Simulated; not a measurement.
**ZrSe2 (P-3m1): band gap by G0W0 on PBE**

Wanted: the gap of ZrSe2 (P-3m1) with a many-body correction, and the time that it takes.

Method: PBE, then G0W0 on it, plane waves, PAW.

**The experiments to reproduce.**

- Gap 1.2 eV: fundamental indirect gap, quoted from earlier experiment; bulk crystal (quoted in “Stress-Tuned Optical Transitions in Layered 1T-MX2 (M= Hf, Zr, Sn; X= S, Se) Crystals”, 2022, arxiv:2210.12074).

## (1) The structure

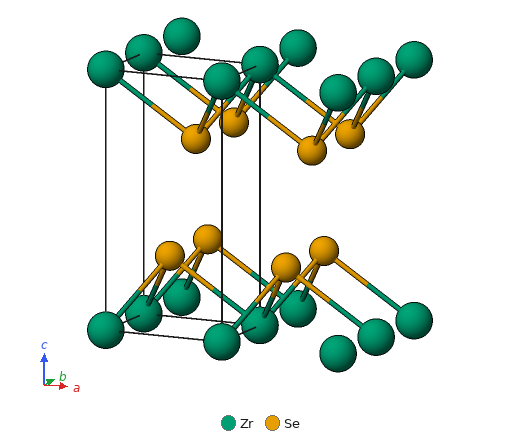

The cell as given, slightly off an axis (zirconium teal, selenium orange). 2×2×1 cells are drawn. Bonds to atoms that aren't drawn are left out. Some periodic images of atoms are drawn too.

Geometry: measured lattice cell, ions relaxed with PBE; the structure entry is the Materials Project's. The runs that relaxed it are not among those shown.

## (2) Bands along the symmetry lines

Levels along a band path and on the mesh show where this functional puts the band edges.

This step: DFT, PBE, plane waves, PAW; PAW set soft_1.

Input file input.yaml:

```yaml
crystal:
  lattice:
    - [3.766, 0.0, 0.0]
    - [-1.883, 3.261452, 0.0]
    - [0.0, 0.0, 6.15]
  atoms:
    - { symbol: Zr, position: [0.0, 0.0, 0.0] }
    - { symbol: Se, position: [0.6666666667, 0.3333333333, 0.7419461872] }
    - { symbol: Se, position: [0.3333333333, 0.6666666667, 0.2580538128] }
kpoints:
  mp_grid: { grid: [12, 12, 4] }
  band_path:
    path:
      - [[0.0, 0.0, 0.0], [0.49999998, 3.0e-08, 0.0], [0.33333332, 0.33333337, 0.0], [0.0, 0.0, 0.0], [0.0, 0.0, 0.5], [0.49999998, 3.0e-08, 0.5], [0.33333332, 0.33333337, 0.5], [0.0, 0.0, 0.5]]
      - [[0.49999998, 3.0e-08, 0.5], [0.49999998, 3.0e-08, 0.0]]
      - [[0.33333332, 0.33333337, 0.5], [0.33333332, 0.33333337, 0.0]]
    npoints: 10
hamiltonian:
  xc: pbe
  pseudopotentials: { kind: paw, paw: { folder: soft_1 } }
scf:
  occupations: { method: fermi_dirac, width: 0.02 }
  n_extra_bands: 5
output:
  eigenvalues: true
  write_density: true
  write_potential: true
  elf: true
  volumetric_format: npy
```

On the command line:

```bash
dft run input.yaml --threads 3 --pin off --max-ram 92160MiB --backend cuda --events-out ev --progress --plain --runs-dir out --devices 1 --max-vram 13GiB
```

Numbers of over 12 decimals in the logs are rounded to 6 here.

The log of the run:

```text
scf.n_extra_bands = 5 over 22 filled bands (N_el = 44.0): the run solves 27 bands
GPUs: using 1 of 1 available (devices: 1).
Engine: dft, x86_64-unknown-linux-gnu
Pseudopotentials: kind: paw
Pseudopotential: Zr, paw, valence charge 12, recommended cutoff 420 eV (normal), soft_1/Zr.paw
Pseudopotential: Se, paw, valence charge 16, recommended cutoff 420 eV (normal), soft_1/Se.paw
Functional definition: PBE
  parameter kappa = 0.804
  parameter beta = 0.066725
  exchange = pbe_x(kappa = kappa, mu = beta*pi^2/3)
  correlation = pbe_c(beta = beta)
device memory: the entry about to start is reckoned to put 2.9 GiB on a device that reports 34.3 GiB free (of which the cap on the GPU budget leaves the run 13.0 GiB)
GPU FFT provider: cuFFT
GPU libraries: cuBLAS 13.8.2, cuFFT 12.4.0, cuSOLVER 12.3.4
Crystal: 3 atoms, lattice volume = 75.538 Å³
Basis set: ecut = 420 eV, 1473 PW (Γ)
Bands: 27, of which v1, the nominal top of the filled ones, is band 22 counted from 1 (21 counted from 0)
Symmetry: 12 space group operations
Space group: P-3m1 (ITA 164), of the structure as read, at distance tolerance 4.2e-5 Å
k-points: 69 of 576
Non-local potential: Zr, projectors of the file, l = 0: 3, l = 1: 2, l = 2: 2, l = 3: 1
Non-local potential: Se, projectors of the file, l = 0: 2, l = 1: 2, l = 2: 3, l = 3: 1
PAW form: soft (Blöchl's): semilocal exchange-correlation on the pseudo side does not see the compensation charge
PAW one-centre angular grid: Zr, 590 points (default); XC on 64 Gauss nodes
PAW one-centre angular grid: Se, 590 points (default); XC on 64 Gauss nodes
Initial density: superposition of atomic densities (chi_scale 0.1, normalization cell, long waves kept (reshape's long-wave potential 0.07 eV rms))
Initial wavefunctions: pseudopotential atomic-orbital guess
GPU buffer pool allocated for 32805 grid points (all kernels)
GPU transforms: local potential and band sums: pruned to the plane-wave sphere, on 25×25×45
Functional: x = pbe(κ = 0.804, μ = 0.219515), c = pbe(β = 0.066725)
SCF iter   1: F=—  HF=-15129.222826 eV  |F-HF|=—  |Δ(HF+E_count)|=         —  Δρ=8.57e-2  dr2=2.23e1  ethr=3.10e-3  ⟨swp⟩=6.1  Hψ=7774  notcnv=0
preconditioner: auto → LDOS  [metal: Δε(μ)=0.049 eV  Ē_g=7.000 eV  σ=0.020 eV  W_gap=0.47  n_scr=22 (ndim 8)  ℏωp=17.1 eV  f_vac=0.019  D(μ)=2.28/eV (n_scr^D=22)  β→1.0]
SCF iter   2: F=—  HF=-15126.657690 eV  |F-HF|=—  |Δ(HF+E_count)|=    2.57e0  Δρ=4.27e-2  dr2=2.97e0  ethr=3.10e-3  ⟨swp⟩=4.0  Hψ=4537  notcnv=0
preconditioner: auto → Resta (q_TF=auto, 2.493 Å⁻¹)  ε∞=5.2  [insulator: Δε(μ)=0.447 eV  Ē_g=8.299 eV  σ=0.020 eV  W_gap=1.00  n_scr=22 (ndim 8)  ℏωp=17.1 eV  f_vac=0.051  D(μ)=0.00/eV (n_scr^D=0)  ε∞_Penn≈5.2  β→0.5]
SCF iter   3: F=—  HF=-15126.110230 eV  |F-HF|=—  |Δ(HF+E_count)|=   5.47e-1  Δρ=1.36e-2  dr2=2.06e-1  ethr=3.10e-3  ⟨swp⟩=2.6  Hψ=3161  notcnv=0  defer=23
SCF iter   4: F=—  HF=-15126.081670 eV  |F-HF|=—  |Δ(HF+E_count)|=   2.86e-2  Δρ=3.41e-3  dr2=1.73e-2  ethr=4.68e-4  ⟨swp⟩=2.2  Hψ=2590  notcnv=0  defer=23
SCF iter   5: F=—  HF=-15126.081395 eV  |F-HF|=—  |Δ(HF+E_count)|=   2.74e-4  Δρ=1.12e-3  dr2=2.70e-3  ethr=3.93e-5  ⟨swp⟩=2.0  Hψ=2699  notcnv=0  defer=23
SCF iter   6: F=—  HF=-15126.081174 eV  |F-HF|=—  |Δ(HF+E_count)|=   2.21e-4  Δρ=4.27e-4  dr2=2.21e-4  ethr=6.13e-6  ⟨swp⟩=2.0  Hψ=3611  notcnv=0  defer=23
SCF iter   7: F=—  HF=-15126.081191 eV  |F-HF|=—  |Δ(HF+E_count)|=   1.69e-5  Δρ=1.48e-4  dr2=1.63e-5  ethr=5.03e-7  ⟨swp⟩=2.0  Hψ=3289  notcnv=0  defer=23
SCF iter   8: F=—  HF=-15126.081212 eV  |F-HF|=—  |Δ(HF+E_count)|=   2.06e-5  Δρ=3.24e-5  dr2=1.41e-6  ethr=3.70e-8  ⟨swp⟩=2.0  Hψ=2681  notcnv=0  defer=23
SCF iter   9: F=-15126.081213 eV  HF=-15126.081213 eV  |F-HF|=1.66e-7  |Δ(HF+E_count)|=   1.22e-6  Δρ=9.63e-6  dr2=9.30e-8  ethr=2.27e-10  ⟨swp⟩=3.8  Hψ=6571  notcnv=0
SCF 1 converged in 9 iterations: F = -15126.081213 eV  dr2 = 9.30e-8
  greatest PAW one-centre occupation: 1.000 electrons in one spin orbital (limit 2), on the Se atom at site 1 (counted from 0), in its partial waves of l = 2
device memory: the entry about to start is reckoned to put 2.5 GiB on a device that reports 34.2 GiB free (of which the cap on the GPU budget leaves the run 13.0 GiB)
NSCF: frozen V_eff on 93 k-points, pencils in batches of 32, up to order 120
SCF converged after 9 iterations
Free energy (F): -15126.081213 eV
Harris-Foulkes:  -15126.081213 eV  (|F-HF|=1.66e-7)
Internal energy: -15126.081198 eV  (E = F + TS)
E sigma→0 (E₀):  -15126.081206 eV
Entropy (-TS):   -0.000015 eV (-0.005 meV/atom)
Fermi energy:    8.936970 eV
--- Per-component energies (eV) ---
  E_band       = -895.319212
  E_kinetic    = 537.487845
  E_local      = -6182.247009  (includes V_loc(G=0)·N_el)
  E_nonlocal   = -636.085534
  E_hartree    = 3110.094337
  E_xc         = -326.050581
  E_vxc        = -364.988272  (∫ρ·V_xc dr)
  E_paw        = -7223.337732  (= ΣΔE_a)
  E_vpaw       = -469.675834  (= ΣTr[D̂ρ^β])
  E_aug_tail   = -0.000795  (compensation charges beyond the density's cutoff)
  E_ewald      = -4405.941730
  E_smearing   = -0.000015  (= −TS)
  E_closure    = 0.000000  (closes the sum)
  Σ components = -15126.081213   (vs F -15126.081213, Δ=0.00e0)
--- Band table (eV; the first three rows and the last of 69) ---
  k-point 0: bands = [... 18 lower, 6.1822, 8.7973, 8.7973, 8.8305, 9.8749, 9.8749, 10.2344, 12.9728, ... 1 higher]
  k-point 1: bands = [... 18 lower, 6.2116, 7.7224, 8.6916, 8.6916, 9.8594, 9.8594, 10.5700, 13.1942, ... 1 higher]
  k-point 2: bands = [... 18 lower, 6.2426, 6.5557, 8.5897, 8.5897, 9.8432, 9.8432, 10.6851, 13.4291, ... 1 higher]
  k-point 68: bands = [... 18 lower, 5.4583, 6.2992, 6.7425, 6.7425, 10.6630, 10.9274, 10.9274, 13.7342, ... 1 higher]
```

It took 8.3 s on 1 × NVIDIA H100 80GB HBM3 (shared by 6 runs) with 3 threads of AMD EPYC 7R13 (Zen 3), shared host; peak memory 0.94 GiB; 6 s of CPU time.

The column dr2 measures how far the density is from self-consistency, as an energy; F and HF (Harris–Foulkes) agree once it is small.

This step gave:

* filled bands: 22
* gap: 0.2121 eV
* valence top at: Γ
* conduction bottom at: L
* least direct gap: 1.044 eV

Over mesh and path the gap is 0.212 eV, from k = Γ to k = (0.500, 0.000, 0.500). The least direct gap found is 1.044 eV, at k = Γ.

Electronic bands along the path, in eV, zero at the top of the highest nominally filled band:

| point | band 19 | band 20 | band 21 | band 22 | band 23 | band 24 | band 25 | band 26 |
| --- | --- | --- | --- | --- | --- | --- | --- | --- |
| Γ | -2.65 | -0.03 | -0.03 | 0.00 | 1.04 | 1.04 | 1.40 | 4.14 |
| M | -2.79 | -2.48 | -2.29 | -1.39 | 0.43 | 2.57 | 2.95 | 4.74 |
| K | -3.64 | -2.40 | -2.40 | -1.80 | 1.78 | 2.58 | 2.58 | 4.00 |
| Γ | -2.65 | -0.03 | -0.03 | 0.00 | 1.04 | 1.04 | 1.40 | 4.14 |
| A | -2.59 | -2.27 | -0.24 | -0.24 | 1.01 | 1.01 | 1.85 | 4.60 |
| L | -2.69 | -2.65 | -1.01 | -1.00 | 0.21 | 2.56 | 2.93 | 4.33 |
| H | -3.37 | -2.53 | -2.09 | -2.09 | 1.83 | 2.10 | 2.10 | 4.90 |
| A | -2.59 | -2.27 | -0.24 | -0.24 | 1.01 | 1.01 | 1.85 | 4.60 |
| jump to L | -2.69 | -2.65 | -1.01 | -1.00 | 0.21 | 2.56 | 2.93 | 4.33 |
| M | -2.79 | -2.48 | -2.29 | -1.39 | 0.43 | 2.57 | 2.95 | 4.74 |
| jump to H | -3.37 | -2.53 | -2.09 | -2.09 | 1.83 | 2.10 | 2.10 | 4.90 |
| K | -3.64 | -2.40 | -2.40 | -1.80 | 1.78 | 2.58 | 2.58 | 4.00 |

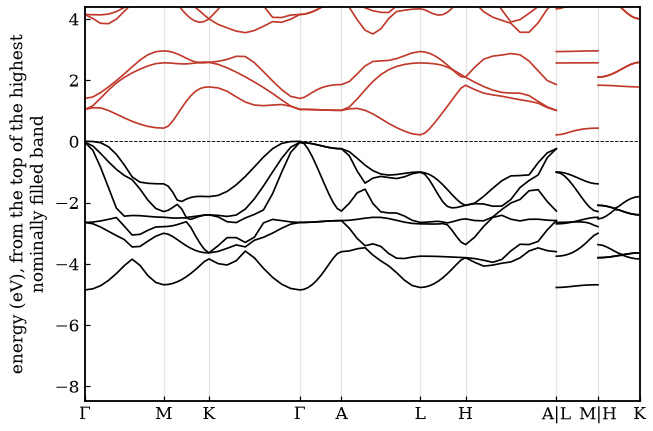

Electronic bands along the path; lines of filled and empty bands in two colours.

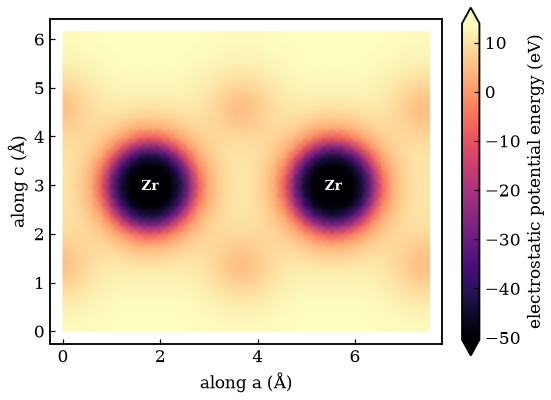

Electrostatic potential energy in the ac plane at fractional y = 0.000, with atoms of Zr within 0.2 Å of it. With pseudopotentials it is smooth inside the atoms' cores, unlike the true potential. The map starts off the cell's origin, so that atoms lie inside it.

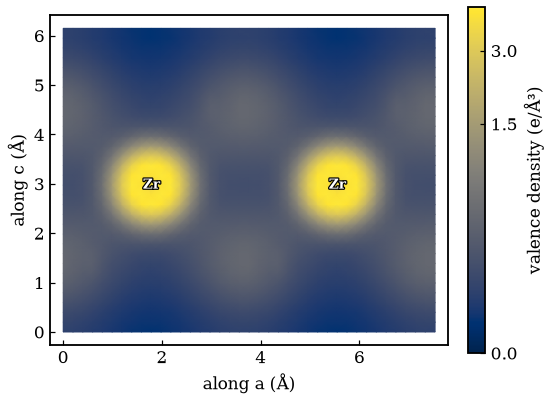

Valence density in the ac plane at fractional y = 0.000, with atoms of Zr within 0.2 Å of it. It is the smooth field of the valence electrons, not physical close to the nuclei. The map starts off the cell's origin, so that atoms lie inside it. The colour scale is stretched toward low values.

## (3) One-shot GW

G0W0 replaces the xc potential by a self-energy built once from the orbitals of the start. Levels are corrected in the window of bands that the input names, at points of the mesh.

This step: G0W0 on PBE, plane waves, PAW; PAW set soft_1.

input.yaml, the sections that differ from step 2:

```yaml
kpoints:
  mp_grid: { grid: [6, 6, 4] }
scf:
  occupations: { method: fixed }
gw:
  n_empty_bands: 485
  ecut_chi: 200.0
  qp_bands: [v2, c2]
  qp_kpoints: band_edges
  screening: { model: contour_deformation }
# crystal, hamiltonian: as in step 2
# output: removed
```

The log of the run:

```text
GPUs: using 1 of 1 available (devices: 1).
[...]
GPU FFT provider: cuFFT
GPU libraries: cuBLAS 13.8.2, cuFFT 12.4.0, cuSOLVER 12.3.4
Crystal: 3 atoms, lattice volume = 75.538 Å³
Basis set: ecut = 420 eV, 1473 PW (Γ)
Bands: 27, of which v1, the nominal top of the filled ones, is band 22 counted from 1 (21 counted from 0)
Symmetry: 12 space group operations
[...]
k-points: 24 of 144
[...]
GPU buffer pool allocated for 32805 grid points (all kernels)
[...]
SCF iter   1: F=—  HF=-15129.163883 eV  |F-HF|=—  |Δ(HF+E_count)|=         —  Δρ=8.51e-2  dr2=2.20e1  ethr=3.10e-3  ⟨swp⟩=4.5  Hψ=2233  notcnv=0  defer=55
[...]
SCF iter  10: F=-15126.060735 eV  HF=-15126.060735 eV  |F-HF|=8.86e-9  |Δ(HF+E_count)|=   2.20e-7  Δρ=6.16e-6  dr2=5.11e-8  ethr=2.27e-10  ⟨swp⟩=9.4  Hψ=2122  notcnv=0
SCF 1 converged in 10 iterations: F = -15126.060735 eV  dr2 = 5.11e-8
[...]
NSCF: frozen V_eff on 24 k-points, pencils in batches of 32, up to order 108
the band table was solved once the SCF had ended and its energy, with any forces and stress, was formed, with the checks that follow a solve (2828 applications of the Hamiltonian). They found nothing against the state; the energy, forces and stress were not computed again (output.eigenvalues in the input reference)
[...]
NSCF: frozen V_eff on 24 k-points
G₀W₀ screening: q 1/24
[... further progress lines ...]
SCF converged after 10 iterations
Free energy (F): -15126.060735 eV
[...]
Internal energy: -15126.060735 eV  (E = F + TS)
E sigma→0 (E₀):  -15126.060735 eV
Fermi energy:    8.837168 eV
[...]
--- Band table (eV; the first three rows and the last of 24) ---
  k-point 0: bands = [... 18 lower, 6.1827, 8.8047, 8.8047, 8.8372, 9.8656, 9.8656, 10.2250, 12.9710, ... 1 higher]
  k-point 1: bands = [... 18 lower, 6.2120, 7.7274, 8.6989, 8.6989, 9.8502, 9.8502, 10.5619, 13.1924, ... 1 higher]
  k-point 2: bands = [... 18 lower, 6.2429, 6.5615, 8.5971, 8.5971, 9.8341, 9.8341, 10.6772, 13.4271, ... 1 higher]
  k-point 23: bands = [... 18 lower, 5.4612, 6.3041, 6.7447, 6.7447, 10.6513, 10.9213, 10.9213, 13.7282, ... 1 higher]
--- G₀W₀: contour deformation, 9 samples at zero and on the imaginary axis and 1 off it, 144 q-points, 485 empty bands' worth ---
  eigenvalues of the whole cell's RPA ε∞ on this k-mesh (on a slab, of 1 + 4πα/V) = 8.1751, 23.2910, 23.2910; static W/v taken at q = 0 is 0.049893
  bands read: the sum over 507 bands ends inside a degenerate multiplet in 2 slots, whose members it reads at an even weight; the widest, k=2: bands 507 to 508 (counted from 1) at 1/2 each
  gw.qp_kpoints: band_edges: 16 of 24 stored k-points solved, in 1 pass; an edge of the gap read off the rows below is read off those points alone
    valence top: of the k-points left out ik 14 came nearest to being solved in a further pass, in band 22 (counted from 1, as in the quasiparticle table): it holds the edge there only if its correction is more favourable than any solved in that band by at least 0.729 eV; those differ by 0.151 eV
    conduction bottom: of the k-points left out ik 5 came nearest to being solved in a further pass, in band 23 (counted from 1, as in the quasiparticle table): it holds the edge there only if its correction is more favourable than any solved in that band by at least 0.737 eV; those differ by 0.145 eV
    ik  band        ε_KS         Σx   Σc(E_QP)       V_xc       Z   E_QP_lin       E_QP  E_QP is
     0    21      8.8047   -17.5091     1.1161   -15.7767  0.7408     8.1771     8.1884  root
     0    22      8.8372   -17.4263     1.1775   -15.6339  0.7382     8.2111     8.2222  root
     0    23      9.8656   -10.5772    -5.1490   -15.9743  0.7146    10.1155    10.1137  root
     0    24      9.8656   -10.5772    -5.1490   -15.9743  0.7146    10.1155    10.1137  root
     1    21      8.6989   -17.4485     1.1680   -15.6628  0.7401     8.0682     8.0811  root
     1    22      8.6989   -17.4485     1.1680   -15.6628  0.7401     8.0682     8.0811  root
     1    23      9.8502   -10.5432    -5.1386   -15.9272  0.7153    10.0976    10.0955  root
     1    24      9.8502   -10.5432    -5.1386   -15.9272  0.7153    10.0976    10.0955  root
     2    21      8.5971   -17.4027     1.2248   -15.5568  0.7374     7.9631     7.9760  root
     2    22      8.5971   -17.4027     1.2248   -15.5568  0.7374     7.9631     7.9760  root
     2    23      9.8341   -10.5077    -5.1272   -15.8786  0.7160    10.0793    10.0777  root
     2    24      9.8341   -10.5077    -5.1272   -15.8786  0.7160    10.0793    10.0777  root
     3    21      8.0793   -16.8456     1.0169   -15.2924  0.7300     7.5333     7.5430  root
     3    22      8.5889   -17.4092     1.2893   -15.5180  0.7335     7.9755     7.9870  root
     3    23      9.7930   -10.3455    -4.8917   -15.4201  0.7185     9.9770     9.9759  root
     3    24     10.5836   -11.0175    -5.2224   -16.4069  0.6996    10.7517    10.7506  root
     4    21      8.1517   -16.8091     0.9294   -15.3514  0.7314     7.6145     7.6234  root
     4    22      8.2334   -17.0356     1.2972   -15.1521  0.7289     7.6347     7.6470  root
     4    23      9.7820   -10.3839    -4.8797   -15.4448  0.7189     9.9642     9.9632  root
     4    24     10.6117   -11.1508    -5.1561   -16.4602  0.6995    10.7661    10.7651  root
     6    21      7.9158   -16.7969     1.1598   -15.0846  0.7267     7.3520     7.3634  root
     6    22      7.9767   -16.8197     1.3906   -14.8523  0.7232     7.3861     7.3999  root
     6    23      9.8061   -10.3804    -4.8622   -15.4200  0.7200     9.9846     9.9834  root
     6    24     10.5800   -10.9960    -5.2803   -16.4533  0.6986    10.7582    10.7570  root
     7    21      7.4084   -16.8819     1.6950   -14.6207  0.7094     6.8278     6.8421  root
     7    22      7.5249   -17.0987     1.6091   -14.8781  0.7198     6.8973     6.9134  root
     7    23      9.4132   -10.3295    -4.4996   -14.9566  0.7262     9.5411     9.5407  root
     7    24     11.1417   -10.7798    -5.9834   -17.0083  0.6825    11.3894    11.3868  root
     8    21      7.7527   -17.1875     1.4504   -15.1337  0.7261     7.1353     7.1493  root
     8    22      8.0177   -17.3636     1.4834   -15.2786  0.7258     7.4025     7.4161  root
     8    23      9.2690    -9.9639    -4.5368   -14.6439  0.7291     9.4127     9.4122  root
     8    24     11.1846   -10.9139    -5.9342   -17.0877  0.6822    11.4267    11.4242  root
     9    21      7.6245   -17.0817     1.7370   -14.7275  0.7161     6.9903     7.0072  root
     9    22      7.7424   -17.2081     1.4697   -15.1306  0.7260     7.1204     7.1346  root
     9    23      9.3170   -10.0758    -4.4855   -14.6883  0.7299     9.4444     9.4439  root
     9    24     11.2388   -10.9717    -6.0256   -17.2309  0.6769    11.4752    11.4724  root
    10    21      7.0206   -16.9431     2.0787   -14.2819  0.6943     6.4234     6.4382  root
    10    22      7.5165   -17.1321     1.6317   -14.8829  0.7199     6.8829     6.8991  root
    10    23      9.4274   -10.2813    -4.4978   -14.9033  0.7286     9.5521     9.5515  root
    10    24     11.1872   -10.8233    -6.0565   -17.1209  0.6781    11.4310    11.4282  root
[...]
16    21      6.9377   -16.6218     1.5585   -14.5480  0.7052     6.4126     6.4225  root
    16    22      7.7093   -17.2386     1.8450   -14.7581  0.7181     7.0548     7.0738  root
    16    23     10.2379   -10.4329    -5.3242   -15.9548  0.7032    10.4377    10.4357  root
    16    24     10.4028   -10.6397    -4.7495   -15.4864  0.7137    10.5003    10.5000  root
    20    21      6.5635   -17.5311     2.1561   -14.8244  0.6927     5.9994     6.0128  root
    20    22      7.0886   -17.1666     2.0247   -14.5273  0.7059     6.4558     6.4741  root
    20    23     10.1313   -10.7763    -4.7609   -15.6459  0.7108    10.2405    10.2401  root
    20    24     10.9568   -10.3682    -5.6829   -16.2639  0.6932    11.1714    11.1696  root
    23    21      6.7447   -17.8330     2.0069   -15.3171  0.6961     6.2257     6.2357  root
    23    22      6.7447   -17.8330     2.0069   -15.3171  0.6961     6.2257     6.2357  root
    23    23     10.6513   -10.1284    -5.8380   -16.2092  0.6966    10.8968    10.8942  root
    23    24     10.9213   -10.1288    -5.6092   -15.9232  0.6920    11.1078    11.1065  root
```

It took 65 s on 1 × NVIDIA H100 80GB HBM3 (shared by 6 runs) with 3 threads; peak memory 2.4 GiB; 2 min of CPU time.

This step gave:

| Quantity | Value |
| --- | --- |
| bands summed | 507 |
| RPA ε∞ on this mesh (eigenvalues) | 8.175, 23.29, 23.29 |
| plane waves in the screening matrix | 525 |
| q-points in the mesh | 144 |
| G0W0 gap over the corrected points | 0.9461 eV |
| k of the valence top | 0, 0, 0 |
| k of the conduction bottom | 0, -0.5, -0.5 |
| starting gap on the mesh | 0.1989 eV |
| Z at the valence top | 0.7382 |
| Z at the conduction bottom | 0.7327 |
| least direct G0W0 gap over the corrected points | 1.891 eV |

Over 16 of 24 irreducible mesh points the G0W0 gap is 0.946 eV, from k = Γ to k = (0.000, -0.500, -0.500). The PBE gap of this run on the mesh is 0.199 eV. The two states that bound the G0W0 gap lie that far apart at the start, so the correction of the gap is 0.946 − 0.199 = +0.747 eV. The start of this run differs from the step before in mesh (12×12×4 and 6×6×4) and occupations. The program's warnings for this run: metallic iterate.

Labels follow the order of the start: v1 is the top filled band, c1 the lowest empty one; levels that stay degenerate share a row, the window can cut a multiplet, doubted levels are not marked in this list, bands outside the window were not corrected, and the list may be a part of the corrected levels. The levels before and after the correction (eV, zero at the valence-band top of each column):

|  | conduction bottom | valence top |
| --- | --- | --- |
| Kohn-Sham | 0.20 | 0.00 |
| G0W0 | 0.95 | 0.00 |

|  | level | occupation | energy (eV) |
| --- | --- | --- | --- |
| Kohn-Sham | Γ v2 | 2 | -0.032 |
| Kohn-Sham | Γ v1 | 2 | 0.000 |
| Kohn-Sham | Γ c1-c2 | 0 | 1.028 |
| Kohn-Sham | (0 -0.5 -0.5) v2 | 2 | -1.010 |
| Kohn-Sham | (0 -0.5 -0.5) v1 | 2 | -0.999 |
| Kohn-Sham | (0 -0.5 -0.5) c1 | 0 | 0.199 |
| Kohn-Sham | (0 -0.5 -0.5) c2 | 0 | 2.544 |
| G0W0 | Γ v2 | 2 | -0.034 |
| G0W0 | Γ v1 | 2 | 0.000 |
| G0W0 | Γ c1-c2 | 0 | 1.891 |
| G0W0 | (0 -0.5 -0.5) v2 | 2 | -1.037 |
| G0W0 | (0 -0.5 -0.5) v1 | 2 | -1.045 |
| G0W0 | (0 -0.5 -0.5) c1 | 0 | 0.946 |
| G0W0 | (0 -0.5 -0.5) c2 | 0 | 3.461 |

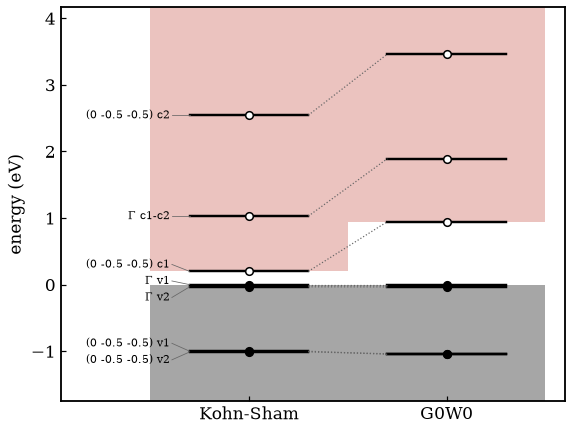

Levels before and after the correction. Shaded: valence and conduction bands. Filled marks are occupied levels, open marks empty ones.

The parts of the quasiparticle energy for the two states that bound the G0W0 gap, in eV on the run's own scale (QP = start + Σx + Σc − Vxc, with Σc at the quasiparticle energy):

| edge | k | band | start | Σx | Σc | Vxc | Z | QP |
| --- | --- | --- | --- | --- | --- | --- | --- | --- |
| valence top | Γ | 22 | 8.837 | −17.426 | 1.177 | −15.634 | 0.738 | 8.222 |
| conduction bottom | (0.000, -0.500, -0.500) | 23 | 9.036 | −9.922 | −4.377 | −14.431 | 0.733 | 9.168 |

[end of part 1 of 2]

[Paths, hosts, dates, memory and timing lines, banners, echoed tables and standing remarks are left out of the program output.]

[Logs are printed without paths, hosts, clocks, repeated set-up lines and the standing remarks that a program may print on its own settings, such as how far it seeks lower states.]

[Runs of the session that timed out or met a known fault of the program may be left out.]

[Cells called generated may have been cut or substituted from an entry of the Crystallography Open Database or the Materials Project.]

[Hosts, paths, dates, database ids (printed as entryN), source tags and the programs' standing remarks are cut or masked in the printed files.]

[Where an RPA ε∞ is given, it is that of the G0W0 mesh and is not shown converged in it. Names of k-points follow the symmetry that the program found, which can be lower than the space group named. Band edges on a path are those of the sampled points; other points can move an edge, and change direct to indirect where valleys lie close.]

[Hybrid gaps are those of their k-mesh and are not shown converged in it.]
